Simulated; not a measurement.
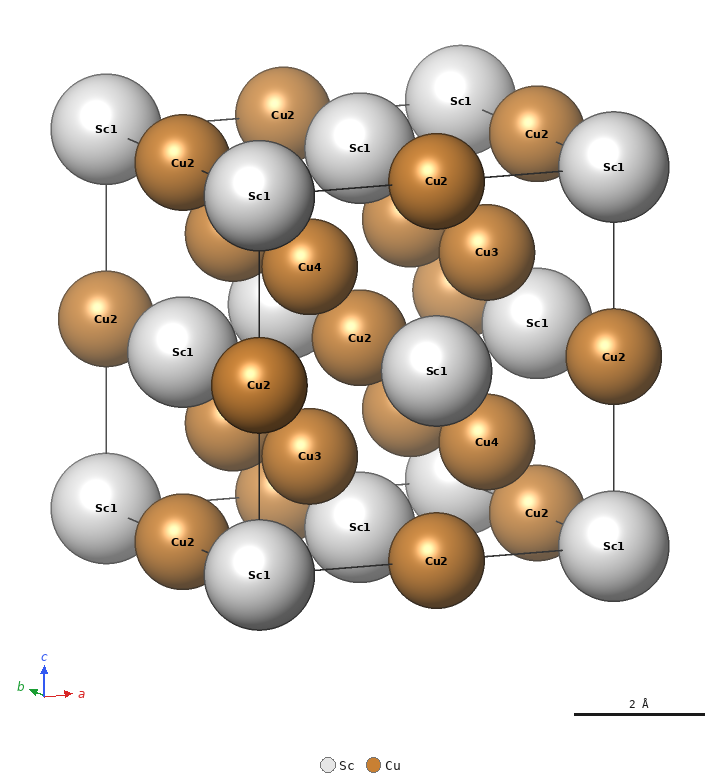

*The input geometry (spheres-only view of the cell 4 times as large as that of the calculation, set on its symmetry axes, seen slightly off an axis; atoms are numbered from 1 in the order of the input).*

## Run report: ScCu₃, single-point calculation

System: ScCu₃ (Fm-3m, 4 atoms in the cell).
Method: DFT LDA, scalar-relativistic, plane waves, PAW, no spin polarisation.

The structure derives from a Materials Project entry. Figures and captions count atoms from 1; the log counts them from 0 in places.

## Log
```
Engine: dft, aarch64-unknown-linux-gnu
Pseudopotentials: kind: paw
Pseudopotential: Sc, paw, valence charge 11, recommended cutoff 420 eV (normal), Sc.paw
Pseudopotential: Cu, paw, valence charge 19, recommended cutoff 420 eV (normal), Cu.paw
Functional definition: SPW92
  exchange = slater_x
  correlation = pw_c
Crystal: 4 atoms, lattice volume = 52.533 Å³
Basis set: ecut = 420 eV, 965 PW (Γ)
Bands: 41, of which v1, the nominal top of the filled ones, is band 34 counted from 1 (33 counted from 0)
Symmetry: 48 space group operations
Space group: Fm-3m (ITA 225), of the structure as read, at distance tolerance 3.7e-5 Å
k-points: 104 of 2744
Non-local potential: Sc, projectors of the file, l = 0: 3, l = 1: 2, l = 2: 3, l = 3: 1
Non-local potential: Cu, projectors of the file, l = 0: 3, l = 1: 2, l = 2: 3, l = 3: 1
PAW form: soft (Blöchl's): semilocal exchange-correlation on the pseudo side does not see the compensation charge
PAW frozen core: Sc, regenerated for the run's functional, and the local potential with it (the file was generated under x = pbe(κ = 0.804, μ = 0.2195149727645171), c = pbe(β = 0.06672455060314922))
PAW frozen core: Cu, regenerated for the run's functional, and the local potential with it (the file was generated under x = pbe(κ = 0.804, μ = 0.2195149727645171), c = pbe(β = 0.06672455060314922))
PAW one-centre angular grid: Sc, 590 points (default); XC on 64 Gauss nodes
PAW one-centre angular grid: Cu, 590 points (default); XC on 64 Gauss nodes
Initial density: superposition of atomic densities (neutral atoms: chi_scale 0, normalization atom), corrected by the library's trained network
Initial wavefunctions: pseudopotential atomic-orbital guess
Functional: x = slater, c = lda
SCF iter   1: F=—  HF=-21756.836777 eV  |F-HF|=—  |Δ(HF+E_count)|=         —  Δρ=1.89e-2  dr2=8.38e-2  ethr=1.77e-3  ⟨swp⟩=4.1  Hψ=12845  notcnv=0
preconditioner: auto → Kerker (q_TF=auto, 2.848 Å⁻¹)  [metal: Δε(μ)=0.008 eV  Ē_g=10.017 eV  σ=0.150 eV  W_gap=0.03  n_scr=14 (ndim 8)  ℏωp=33.2 eV  f_vac=0.000  D(μ)=2.58/eV (n_scr^D=14)]
SCF iter   2: F=—  HF=-21756.817436 eV  |F-HF|=—  |Δ(HF+E_count)|=   1.93e-2  Δρ=2.77e-3  dr2=4.23e-3  ethr=1.23e-4  ⟨swp⟩=2.0  Hψ=7420  notcnv=0  defer=117
SCF iter   3: F=—  HF=-21756.816302 eV  |F-HF|=—  |Δ(HF+E_count)|=   1.13e-3  Δρ=2.37e-3  dr2=1.70e-3  ethr=6.22e-6  ⟨swp⟩=2.3  Hψ=7076  notcnv=0  defer=117
SCF iter   4: F=—  HF=-21756.815854 eV  |F-HF|=—  |Δ(HF+E_count)|=   4.48e-4  Δρ=3.91e-4  dr2=7.53e-5  ethr=2.49e-6  ⟨swp⟩=2.1  Hψ=5974  notcnv=0  defer=117
SCF iter   5: F=—  HF=-21756.815862 eV  |F-HF|=—  |Δ(HF+E_count)|=   7.54e-6  Δρ=2.96e-4  dr2=3.85e-5  ethr=1.11e-7  ⟨swp⟩=2.0  Hψ=5996  notcnv=0  defer=117
SCF iter   6: F=—  HF=-21756.815854 eV  |F-HF|=—  |Δ(HF+E_count)|=   7.52e-6  Δρ=8.95e-5  dr2=3.06e-6  ethr=5.66e-8  ⟨swp⟩=2.0  Hψ=5656  notcnv=0  defer=117
SCF iter   7: F=—  HF=-21756.815855 eV  |F-HF|=—  |Δ(HF+E_count)|=   4.39e-7  Δρ=1.09e-5  dr2=4.61e-8  ethr=1.47e-10  ⟨swp⟩=6.2  Hψ=18738  notcnv=0
SCF iter   8: F=-21756.815855 eV  HF=-21756.815855 eV  |F-HF|=1.14e-9  |Δ(HF+E_count)|=   8.07e-8  Δρ=3.85e-6  dr2=4.80e-9  ethr=6.78e-11  ⟨swp⟩=3.7  Hψ=12287  notcnv=0
SCF 1 converged in 8 iterations: F = -21756.815855 eV  dr2 = 4.80e-9
  greatest PAW one-centre occupation: 1.000 electrons in one spin orbital (limit 2), on the Cu atom at site 1 (counted from 0), in its partial waves of l = 0
```

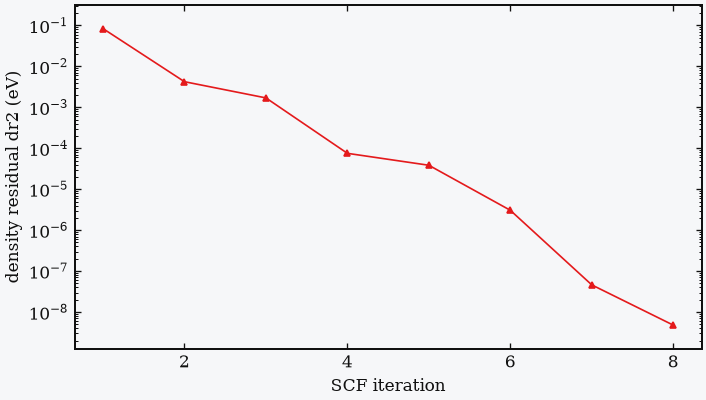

*Convergence of the self-consistent field: density residual dr2 against the SCF iteration.*

The residual falls at every step.

```
SCF converged after 8 iterations
Free energy (F): -21756.815855 eV
Harris-Foulkes:  -21756.815855 eV  (|F-HF|=1.14e-9)
Internal energy: -21756.786266 eV  (E = F + TS)
E sigma→0 (E₀):  -21756.801060 eV
Entropy (-TS):   -0.029589 eV (-7.397 meV/atom)
Fermi energy:    15.655640 eV
--- Per-component energies (eV) ---
  E_band       = -1246.661892
  E_kinetic    = 1168.177854
  E_local      = -13716.946205  (includes V_loc(G=0)·N_el)
  E_nonlocal   = 1259.335723
  E_hartree    = 5991.336638
  E_xc         = -374.047435
  E_vxc        = -479.973163  (∫ρ·V_xc dr)
  E_paw        = -5682.424870  (= ΣΔE_a)
  E_vpaw       = -1459.932996  (= ΣTr[D̂ρ^β])
  E_aug_tail   = 0.000691  (compensation charges beyond the density's cutoff)
  E_ewald      = -10403.872564
  E_core_change = 1.653903  (= ΣΔE_core)
  E_smearing   = -0.029589  (= −TS)
  E_closure    = 0.000000  (closes the sum)
  Σ components = -21756.815855   (vs F -21756.815855, Δ=0.00e0)
--- Forces (eV/Å), atoms counted from 1 ---
  atom   1  Sc    -0.00000000     0.00000000    -0.00000000
  atom   2  Cu     0.00000000    -0.00000000     0.00000000
  atom   3  Cu     0.00000000     0.00000000     0.00000000
  atom   4  Cu    -0.00000000    -0.00000000     0.00000000
  max |Σ_I F_I| component: 4.63e-18 eV/Å
--- Stress (GPa, compression-positive) ---
       -0.004306      -0.000000       0.000000
       -0.000000      -0.004306       0.000000
        0.000000      -0.000000      -0.004306
  P = ⅓ Tr σ = -0.0043 GPa (-0.043 kbar)
--- Band table (eV; the first three rows and the last of 104) ---
  k-point 0: bands = ["-96.5636", "-96.5620", "-96.2478", "-54.3764", "-54.3764", "-54.3764", "-54.3702", "-54.3702", "-54.3702", "-54.0521", "-54.0521", "-54.0521", "-32.9347", "-11.9075", "-11.9075", "-11.9075", "7.1514", "11.0516", "11.0516", "11.8132", "11.8132", "11.8132", "12.0722", "12.0722", "12.0722", "12.7031", "12.7031", "12.7031", "13.1188", "13.1188", "13.2588", "13.2588", "16.3969", "16.3969", "16.3969", "18.4458", "18.4458", "21.0562", "21.5389", "21.5389", "21.5389"]
  k-point 1: bands = ["-96.5635", "-96.5621", "-96.2478", "-54.3765", "-54.3764", "-54.3764", "-54.3703", "-54.3703", "-54.3702", "-54.0522", "-54.0521", "-54.0521", "-32.9345", "-11.9096", "-11.9078", "-11.9078", "7.2252", "11.0746", "11.0746", "11.7647", "11.8083", "11.8083", "12.0758", "12.0758", "12.0963", "12.6868", "12.6868", "12.7051", "13.1332", "13.1332", "13.2537", "13.2537", "16.1895", "16.4008", "16.4008", "18.3559", "18.3559", "21.1920", "21.2970", "21.6679", "21.6679"]
  k-point 2: bands = ["-96.5635", "-96.5621", "-96.2479", "-54.3765", "-54.3762", "-54.3762", "-54.3706", "-54.3706", "-54.3701", "-54.0523", "-54.0521", "-54.0521", "-32.9341", "-11.9153", "-11.9085", "-11.9085", "7.4436", "11.1419", "11.1419", "11.6711", "11.7998", "11.7998", "12.0812", "12.0812", "12.1213", "12.6401", "12.6401", "12.7021", "13.1685", "13.1685", "13.2423", "13.2423", "15.6619", "16.4011", "16.4011", "18.1589", "18.1589", "20.7129", "21.4945", "21.9795", "21.9795"]
  k-point 103: bands = ["-96.5628", "-96.5627", "-96.2480", "-54.3799", "-54.3777", "-54.3751", "-54.3726", "-54.3680", "-54.3679", "-54.0527", "-54.0522", "-54.0513", "-32.9304", "-11.9367", "-11.9304", "-11.9203", "10.5829", "10.7893", "10.8313", "11.4330", "11.9545", "11.9615", "12.1167", "12.1572", "12.3950", "12.4171", "12.5441", "12.8536", "13.1477", "13.1784", "13.4894", "13.6720", "14.1642", "14.3048", "14.3459", "17.5900", "17.9634", "18.2861", "18.5865", "19.4751", "24.0829"]
```

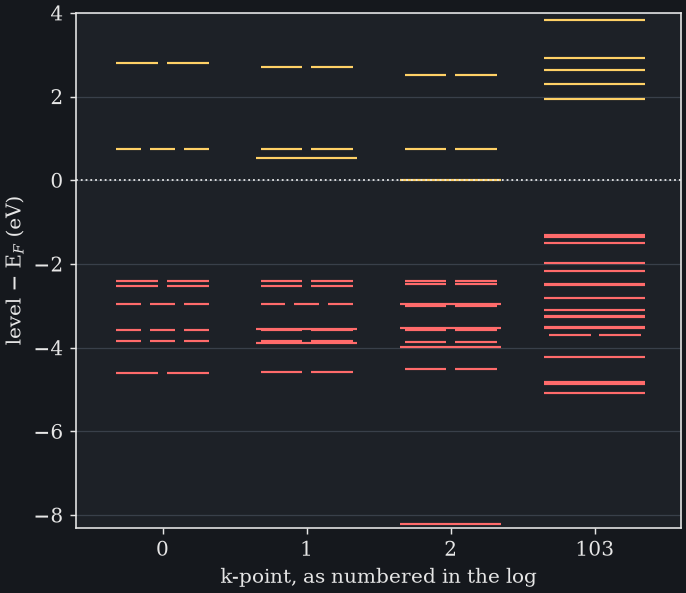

*Kohn–Sham levels near the Fermi level (dotted) at the few k-points that the log prints; levels within 0.02 eV of each other stand side by side.*

The system is metallic on the full mesh.

This output came from the following input.

## The input
```yaml
crystal:
  lattice:
    - [0.0, 2.9725872527, 2.9725872527]
    - [2.9725872527, 0.0, 2.9725872527]
    - [2.9725872527, 2.9725872527, 0.0]
  atoms:
    - { symbol: Sc, position: [0.0, 0.0, 0.0] }
    - { symbol: Cu, position: [0.5, 0.5, 0.5] }
    - { symbol: Cu, position: [0.25, 0.25, 0.25] }
    - { symbol: Cu, position: [0.75, 0.75, 0.75] }
basis:
  ecutwfc: 420
kpoints:
  mp_grid: { grid: [14, 14, 14] }
hamiltonian:
  xc: lda
scf:
  occupations: { method: gaussian, width: 0.15 }
output:
  forces: true
  stress: true
  eigenvalues: true
```

## Results in brief

```csv
quantity,value
outcome,converged
space group (tolerance 0.01 Å),Fm-3m (225)
electrons treated,68
free energy,−21756.8159 eV
Fermi energy,15.656 eV
gap on the k-point mesh,none (metallic)
pressure,0.00 GPa
largest force (length of the vector),under 0.001 eV/Å
hardware,"1 thread of an Arm (aarch64) CPU, shared host"
wall time,14 s
peak memory,0.44 GiB
```
